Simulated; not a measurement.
# LiMo$_{4}$S$_{8}$: geometry relaxation (part 1 of 3)

The run: geometry relaxation of LiMo$_{4}$S$_{8}$ (slab, 13 atoms in the cell). Method and program: DFT PBE+D3(BJ), scalar-relativistic, plane waves, PAW, spin-polarised.

The structure derives from an entry of the Crystallography Open Database. It belongs to a series of runs on one base structure; here: Li at a hollow S-S-S site, atoms relaxed.

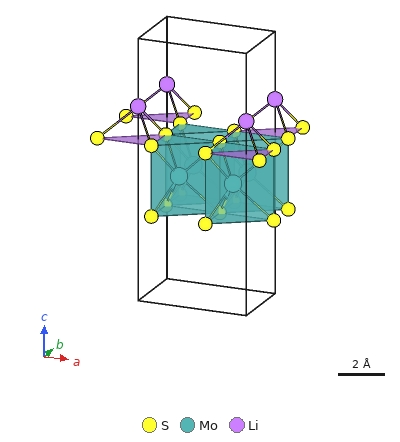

Fig. 1: The structure as given in the input (polyhedral view of the cell of the calculation, with the vacuum cut short, seen slightly off an axis; polyhedra are completed across the faces of the cell). An atom can appear more than once, as a periodic image.

### Results in brief

```json
{"quantity": "outcome", "value": "converged"}
{"quantity": "electrons treated", "value": "107"}
{"quantity": "free energy", "value": "−27259.7445 eV"}
{"quantity": "work function, top face", "value": "1.67 eV"}
{"quantity": "work function, bottom face", "value": "4.29 eV"}
{"quantity": "Fermi energy", "value": "0.993 eV"}
{"quantity": "gap on the k-point mesh", "value": "none (metallic)"}
{"quantity": "net moment of the cell", "value": "0.00 μB"}
{"quantity": "integrated absolute moment", "value": "0.00 μB"}
{"quantity": "final volume", "value": "847.51 Å³"}
{"quantity": "work function (upper face)", "value": "1.67 eV"}
{"quantity": "largest force (length of the vector) at the end", "value": "0.038 eV/Å"}
{"quantity": "hardware", "value": "4 threads of Arm Neoverse V1, 24 GiB of memory available, shared host"}
{"quantity": "wall time", "value": "83 s (CPU time 5.4 min)"}
{"quantity": "peak memory", "value": "1.9 GiB"}
```

### Remarks

The program warns: some starting moments were not kept.

### The input
```yaml
crystal:
  lattice:
    - [6.3078857125, 0.0, 0.0]
    - [-3.1539428562, 5.4627892712, 0.0]
    - [0.0, 0.0, 24.5948545148]
  atoms:
    - { symbol: S, position: [0.1666666667, 0.3333333333, 0.4065891097] }
    - { symbol: S, position: [0.1666666667, 0.8333333333, 0.4065891097] }
    - { symbol: S, position: [0.6666666667, 0.3333333333, 0.4065891097] }
    - { symbol: S, position: [0.6666666667, 0.8333333333, 0.4065891097] }
    - { symbol: Mo, position: [0.3333333333, 0.1666666667, 0.4703189933] }
    - { symbol: Mo, position: [0.3333333333, 0.6666666667, 0.4703189933] }
    - { symbol: Mo, position: [0.8333333333, 0.1666666667, 0.4703189933] }
    - { symbol: Mo, position: [0.8333333333, 0.6666666667, 0.4703189933] }
    - { symbol: S, position: [0.1666666667, 0.3333333333, 0.5340488803] }
    - { symbol: S, position: [0.1666666667, 0.8333333333, 0.5340488803] }
    - { symbol: S, position: [0.6666666667, 0.3333333333, 0.5340488803] }
    - { symbol: S, position: [0.6666666667, 0.8333333333, 0.5340488803] }
    - { symbol: Li, position: [0.0, 0.0, 0.5934108903], spin: 1.0 }
basis:
  ecutwfc: 420.0
  fft_grid_basis: typed
kpoints:
  mp_grid: { grid: [6, 6, 1] }
hamiltonian:
  xc: pbe
  dispersion: d3bj
  pseudopotentials: { kind: paw }
scf:
  occupations: { method: gaussian, width: 0.05 }
output:
  forces: true
  eigenvalues: true
  populations: true
efield:
  axis: 3
  dipole_correction: true
  ramp_width: 0.04
magnetization:
  spin_polarized: true
relax:
  adjacent_minimum: "off"
  f_tol: 0.04
  max_steps: 40
```

Run as:
```bash
dft run input.yaml --threads 4 --pin off --max-ram 8847MiB --backend cpu --events-out ev --progress --plain --runs-dir out
```

### The program's output
```
Engine: dft, aarch64-unknown-linux-gnu
Pseudopotentials: kind: paw
Pseudopotential: S, paw, valence charge 6, recommended cutoff 420 eV (normal), S.paw
Pseudopotential: Mo, paw, valence charge 14, recommended cutoff 420 eV (normal), Mo.paw
Pseudopotential: Li, paw, valence charge 3, recommended cutoff 420 eV (normal), Li.paw
Functional definition: PBE
  parameter kappa = 0.804
  parameter beta = 0.06672455060314922
  exchange = pbe_x(kappa = kappa, mu = beta*pi^2/3)
  correlation = pbe_c(beta = beta)
Crystal: 13 atoms, lattice volume = 847.505 Å³
Basis set: ecut = 420 eV, 16607 PW (Γ), exchange–correlation on 90×90×360 points (8 copies of the dense FFT grid, shifted against one another)
Bands: 67, of which v1, the nominal top of the filled ones, is band 54 counted from 1 (53 counted from 0)
Symmetry: 6 space group operations
k-points: 7 of 36 (time reversal used)
Non-local potential: S, projectors of the file, l = 0: 2, l = 1: 2, l = 2: 2
Non-local potential: Mo, projectors of the file, l = 0: 3, l = 1: 2, l = 2: 2, l = 3: 1
Non-local potential: Li, projectors of the file, l = 0: 3, l = 1: 2, l = 2: 1
PAW form: soft (Blöchl's): semilocal exchange-correlation on the pseudo side does not see the compensation charge
PAW one-centre angular grid: S, 110 points (default); XC on 64 Gauss nodes
PAW one-centre angular grid: Mo, 590 points (default); XC on 64 Gauss nodes
PAW one-centre angular grid: Li, 110 points (default); XC on 64 Gauss nodes
Initial density: superposition of atomic densities (neutral atoms: chi_scale 0, normalization atom)
Starting moments: Σ|m| = 1 μB on 1 of 13 sites
Initial wavefunctions: pseudopotential atomic-orbital guess
Functional: x = pbe(κ = 0.804, μ = 0.2195149727645171), c = pbe(β = 0.06672455060314922)
SCF iter   1: F=—  HF=-27265.119355 eV  |F-HF|=—  |Δ(HF+E_count)|=         —  Δρ=2.68e-2 (↑2.68e-2 ↓2.65e-2)  dr2=2.56e1  dr2_m=1.77e0  M=0.054 μB ∫|m|=0.091 μB  β_m=0.30  ethr=3.10e-3  p=-0.000 e·Å  D=-1.95e-7 V/Å  ΔV_dip=0.00 eV  dr2_dipole=1.75e-1  V_vac-E_F(+/−)=4.42/4.42 eV  ⟨swp⟩=11.8  Hψ=4757  notcnv=0
efield: sawtooth ramp at fractional position 0.9800 (placed from the atoms, in the widest stretch of the axis that holds none; the zero of the levels goes with the place), width 0.0400; the density the first Hamiltonian is built on has a dipole p = -0.000 e·Å; the dipole correction subtracts the counter field D = -1.95e-7 V/Å, which shifts the + side's vacuum level by +0.00 eV against the − side's; the planar-averaged density in the ramp window peaks in size at 1.7e-6 e/Å³
preconditioner: auto → Resta (q_TF=auto, 1.932 Å⁻¹)  ε∞=2.6  [insulator: Δε(μ)=0.085 eV  Ē_g=8.733 eV  σ=0.050 eV  W_gap=0.77  n_scr=92 (ndim 8)  ℏωp=10.9 eV  f_vac=0.687  D(μ)=3.91/eV (n_scr^D=6)  ε∞_Penn≈2.6  vacuum switching on, ρ_ref=5.5e-3 e/Å³]
spin=Collinear: Resta preconditioning applied to the charge; magnetization (m = ρ↑ − ρ↓) channel mixes plain (no charge-response kernel on spin).
SCF iter   2: F=—  HF=-27260.412276 eV  |F-HF|=—  |Δ(HF+E_count)|=    4.71e0  Δρ=1.35e-2 (↑1.35e-2 ↓1.32e-2)  dr2=4.59e0  dr2_m=8.83e-1  M=0.122 μB ∫|m|=0.134 μB  β_m=0.30  ethr=3.10e-3  p=0.202 e·Å  D=4.30e-2 V/Å  ΔV_dip=-1.06 eV  dr2_dipole=6.19e-3  V_vac-E_F(+/−)=4.29/5.35 eV  ⟨swp⟩=3.6  Hψ=2028  notcnv=0  defer=68  κ⁻¹=1.0e0(r=1)
preconditioner: auto → LDOS  [metal: Δε(μ)=0.020 eV  Ē_g=7.988 eV  σ=0.050 eV  W_gap=0.23  n_scr=92 (ndim 8)  ℏωp=10.9 eV  f_vac=0.691  D(μ)=13.02/eV (n_scr^D=66)]
spin=Collinear: LDOS preconditioning applied to the charge; magnetization (m = ρ↑ − ρ↓) channel mixes plain (no charge-response kernel on spin).
SCF iter   3: F=—  HF=-27259.948753 eV  |F-HF|=—  |Δ(HF+E_count)|=   4.64e-1  Δρ=9.60e-3 (↑9.60e-3 ↓9.41e-3)  dr2=1.67e0  dr2_m=4.41e-1  M=0.082 μB ∫|m|=0.095 μB  β_m=0.30  ethr=3.10e-3  p=0.246 e·Å  D=5.26e-2 V/Å  ΔV_dip=-1.29 eV  dr2_dipole=1.45e-2  V_vac-E_F(+/−)=3.60/4.90 eV  ⟨swp⟩=2.1  Hψ=1142  notcnv=0  defer=54  κ⁻¹=2.6e-2(r=2)
SCF iter   4: F=—  HF=-27259.629785 eV  |F-HF|=—  |Δ(HF+E_count)|=   3.19e-1  Δρ=5.81e-3 (↑5.81e-3 ↓5.72e-3)  dr2=1.97e-1  dr2_m=2.20e-1  M=0.108 μB ∫|m|=0.116 μB  β_m=0.30  ethr=1.56e-3  p=0.385 e·Å  D=8.22e-2 V/Å  ΔV_dip=-2.02 eV  dr2_dipole=9.73e-3  V_vac-E_F(+/−)=2.46/4.48 eV  ⟨swp⟩=2.8  Hψ=1455  notcnv=0  defer=54  κ⁻¹=7.1e-4(r=3)
SCF iter   5: F=—  HF=-27259.661386 eV  |F-HF|=—  |Δ(HF+E_count)|=   3.16e-2  Δρ=3.84e-3 (↑3.84e-3 ↓3.83e-3)  dr2=4.25e-2  dr2_m=1.10e-1  M=0.106 μB ∫|m|=0.114 μB  β_m=0.30  ethr=1.85e-4  p=0.446 e·Å  D=9.51e-2 V/Å  ΔV_dip=-2.34 eV  dr2_dipole=4.28e-3  V_vac-E_F(+/−)=1.97/4.31 eV  ⟨swp⟩=3.3  Hψ=1821  notcnv=0  defer=64  κ⁻¹=2.2e-4(r=4)
SCF iter   6: F=—  HF=-27259.688187 eV  |F-HF|=—  |Δ(HF+E_count)|=   2.68e-2  Δρ=2.74e-3 (↑2.74e-3 ↓2.71e-3)  dr2=1.81e-2  dr2_m=5.49e-2  M=0.098 μB ∫|m|=0.104 μB  β_m=0.50  ethr=3.97e-5  p=0.478 e·Å  D=1.02e-1 V/Å  ΔV_dip=-2.51 eV  dr2_dipole=1.16e-3  V_vac-E_F(+/−)=1.75/4.26 eV  ⟨swp⟩=2.3  Hψ=1698  notcnv=0  defer=64
Mixer restart at iter 6: flushing history
spin-set hold released at iteration 6 (site moments contracting): the magnetisation degrees of freedom join the quasi-Newton model from the next iteration; the mixer history was flushed
SCF iter   7: F=—  HF=-27259.702870 eV  |F-HF|=—  |Δ(HF+E_count)|=   1.47e-2  Δρ=1.42e-3 (↑1.42e-3 ↓1.40e-3)  dr2=1.05e-2  dr2_m=1.42e-2  M=0.082 μB ∫|m|=0.087 μB  β_m=0.53  ethr=1.69e-5  p=0.479 e·Å  D=1.02e-1 V/Å  ΔV_dip=-2.51 eV  dr2_dipole=1.06e-3  V_vac-E_F(+/−)=1.74/4.26 eV  ⟨swp⟩=2.2  Hψ=1325  notcnv=0  defer=63
density mixer auto → msr1: a metal under ldos (density of states about μ 1.21 of a free-electron gas's, 92 screened modes)
SCF iter   8: F=—  HF=-27259.714373 eV  |F-HF|=—  |Δ(HF+E_count)|=   1.15e-2  Δρ=3.52e-4 (↑3.03e-4 ↓3.52e-4)  dr2=3.33e-3  dr2_m=7.25e-4  M=0.048 μB ∫|m|=0.052 μB  β_m=0.76  ethr=9.83e-6  p=0.482 e·Å  D=1.03e-1 V/Å  ΔV_dip=-2.53 eV  dr2_dipole=6.17e-4  V_vac-E_F(+/−)=1.71/4.24 eV  ⟨swp⟩=2.1  Hψ=1619  notcnv=0  defer=63
SCF iter   9: F=—  HF=-27259.717158 eV  |F-HF|=—  |Δ(HF+E_count)|=   2.78e-3  Δρ=1.06e-4 (↑7.84e-5 ↓1.06e-4)  dr2=1.36e-3  dr2_m=1.61e-5  M=0.030 μB ∫|m|=0.032 μB  β_m=0.70  ethr=3.11e-6  p=0.487 e·Å  D=1.04e-1 V/Å  ΔV_dip=-2.56 eV  dr2_dipole=2.68e-4  V_vac-E_F(+/−)=1.68/4.24 eV  ⟨swp⟩=2.2  Hψ=1591  notcnv=0  defer=62
SCF iter  10: F=—  HF=-27259.717034 eV  |F-HF|=—  |Δ(HF+E_count)|=   1.24e-4  Δρ=7.14e-5 (↑4.12e-5 ↓7.14e-5)  dr2=6.45e-4  dr2_m=8.57e-6  M=0.022 μB ∫|m|=0.024 μB  β_m=0.78  ethr=1.27e-6  p=0.489 e·Å  D=1.04e-1 V/Å  ΔV_dip=-2.57 eV  dr2_dipole=1.43e-4  V_vac-E_F(+/−)=1.67/4.23 eV  ⟨swp⟩=2.0  Hψ=1271  notcnv=0  defer=62
SCF iter  11: F=—  HF=-27259.716985 eV  |F-HF|=—  |Δ(HF+E_count)|=   4.89e-5  Δρ=3.56e-5 (↑3.13e-5 ↓3.56e-5)  dr2=1.04e-4  dr2_m=1.48e-6  M=0.009 μB ∫|m|=0.009 μB  β_m=0.67  ethr=6.03e-7  p=0.494 e·Å  D=1.05e-1 V/Å  ΔV_dip=-2.59 eV  dr2_dipole=1.43e-5  V_vac-E_F(+/−)=1.64/4.23 eV  ⟨swp⟩=2.0  Hψ=1282  notcnv=0  defer=62
SCF iter  12: F=—  HF=-27259.716969 eV  |F-HF|=—  |Δ(HF+E_count)|=   1.59e-5  Δρ=1.17e-5 (↑1.17e-5 ↓1.06e-5)  dr2=1.36e-5  dr2_m=2.14e-7  M=0.004 μB ∫|m|=0.004 μB  β_m=0.60  ethr=3.74e-8  p=0.496 e·Å  D=1.06e-1 V/Å  ΔV_dip=-2.60 eV  dr2_dipole=1.81e-6  V_vac-E_F(+/−)=1.63/4.24 eV  ⟨swp⟩=14.9  Hψ=5722  notcnv=0
SCF iter  13: F=—  HF=-27259.716968 eV  |F-HF|=—  |Δ(HF+E_count)|=   1.01e-6  Δρ=4.93e-6 (↑4.93e-6 ↓4.08e-6)  dr2=1.41e-6  dr2_m=6.35e-8  M=0.002 μB ∫|m|=0.002 μB  β_m=0.80  ethr=1.27e-8  p=0.496 e·Å  D=1.06e-1 V/Å  ΔV_dip=-2.61 eV  dr2_dipole=1.03e-7  V_vac-E_F(+/−)=1.63/4.24 eV  ⟨swp⟩=7.2  Hψ=3160  notcnv=0
SCF iter  14: F=-27259.716969 eV  HF=-27259.716969 eV  |F-HF|=5.05e-8  |Δ(HF+E_count)|=   1.14e-6  Δρ=2.66e-6 (↑2.66e-6 ↓2.44e-6)  dr2=3.25e-7  dr2_m=1.35e-8  M=0.001 μB ∫|m|=0.001 μB  ethr=1.32e-9  p=0.497 e·Å  D=1.06e-1 V/Å  ΔV_dip=-2.61 eV  dr2_dipole=1.53e-10  V_vac-E_F(+/−)=1.63/4.24 eV  ⟨swp⟩=6.3  Hψ=2577  notcnv=0
WARN: the starting moments were not kept: the SCF closed with an absolute magnetisation of 9.1e-4 μB, where they sum to 1 μB in size (1 site). That is at most 0.1 of that sum. Measured as dr2_m measures the in/out step, that magnetisation stands 6.4e-8 eV from none, at or under the dr2_threshold of 4.0e-5 eV: it is no larger than a step whose dr2_m would equal this threshold. The system may hold no moment; this SCF shows only that its start led to no more than that. To try another start: raise the starting moments (crystal.atoms[].spin, magnetization.per_species, magnetization.initial_magnetization, or on a non-collinear deck that types none of these the spinor_matrix: blocks that start its atoms; where the total moment is fixed, keep their sum and leave initial_magnetization as it is; typed ones take the place of any that the run laid by itself, positive ones on a crystal's lanthanoids without a Hubbard term where scf.initial_density.shell_occupations: [] is typed) or, if the notice of its spin-set hold's release reads "site moments contracting" or "site moments show no strong build", lengthen the hold (scf.mixing.spin_hold: { on: { confirm: 4 } }). Each may lead to a state that holds a moment. A second SCF, from the converged charge density, with the starting moments and any scf.initial_density.shell_occupations laid on it anew, would have followed, and was not run: the deck does not ask for one (magnetization.retry_lost_moments is false, the default). To let it run, set magnetization.retry_lost_moments: true and run the deck again, where that key's refused combinations let it; where memory then withholds it, that run's warning says so.
SCF 1 converged in 14 iterations: F = -27259.716969 eV  dr2 = 3.25e-7
  greatest PAW one-centre occupation: 1.000 electrons in one spin orbital (limit 2), on the Li atom at site 12 (counted from 0), in its partial waves of l = 0
relax step   1: F+E_penalty+E_count = -27259.71696923 eV  Δ(F+E_penalty+E_count) = +0.000e0 eV  max|allowed force component| = 4.115e-1 eV/Å  Δτ_max = 0.0000 Å  (14 SCF iters, dr2 threshold 4.00e-5 eV, accepted)
Initial density: handed on by an earlier stage of this run
Starting moments: Σ|m| = 1 μB on 1 of 13 sites; this step starts from the density that it was given
Initial wavefunctions: those handed on with the density
iter 1 solved again at ethr=2.59e-5 eV; its pass at ethr=3.10e-3 eV (dr2=2.77e-2 eV) is discarded
```
